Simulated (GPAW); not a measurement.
# The L₃ absorption edge of Ag

Ag (space group Im3̄m, No. 229); a = 3.311 Å. The nearest neighbours of the Ag atom in question are 14 Ag at 2.87 to 3.31 Å. The Ag L₃ edge was computed with LDA in GPAW, from dipole transitions into the empty bands. One of the 15 atoms of the repeated cell carries a core hole, and the excited electron sits in the lowest empty state. Each line is drawn as a Gaussian of 2.4 eV full width that widens to 3.5 eV at 25 eV.

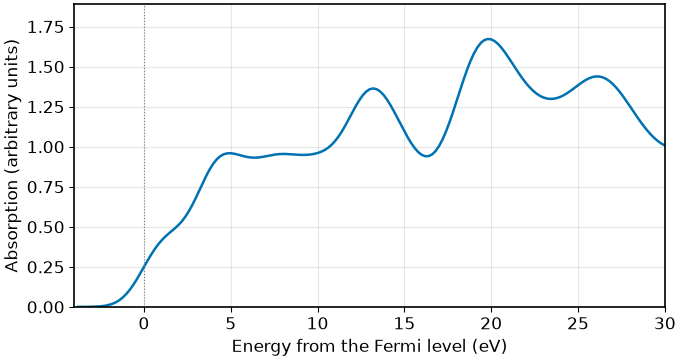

An L₃ edge shows transitions from the 2p level into empty d and, weakly, s states on the absorbing atom. The curve peaks 19.9 eV above the Fermi level, with others at 4.9 eV, 13.2 eV and 26.1 eV (57 %, 82 % and 86 % of its height). It climbs through half its greatest height at 3.7 eV. Only the L₃ part is shown: the L₂ edge isn't added. Only 7.2 Å part a hole from its images, so a larger cell could change the shape somewhat. Ag normally takes another structure (Fm3̄m).

The underlying crystal structure is not the ambient form of Ag, or its cell was measured under non-ambient conditions.

Measured cost of the runs behind these results (GPAW, LDA, Ag, cutoff 430 eV), all on 4 MPI ranks of Arm Neoverse V2, shared host:

| run | atoms | k-mesh | spectrum's k-mesh | empty bands | core hole | wall time |
| --- | --- | --- | --- | --- | --- | --- |
| SCF | 1 | 10×10×10 | – | – | – | 4.2 s |
| core-level spectrum | 15 | 5×5×5 | 5×5×5 | 164 | XCH | 8.5 min |
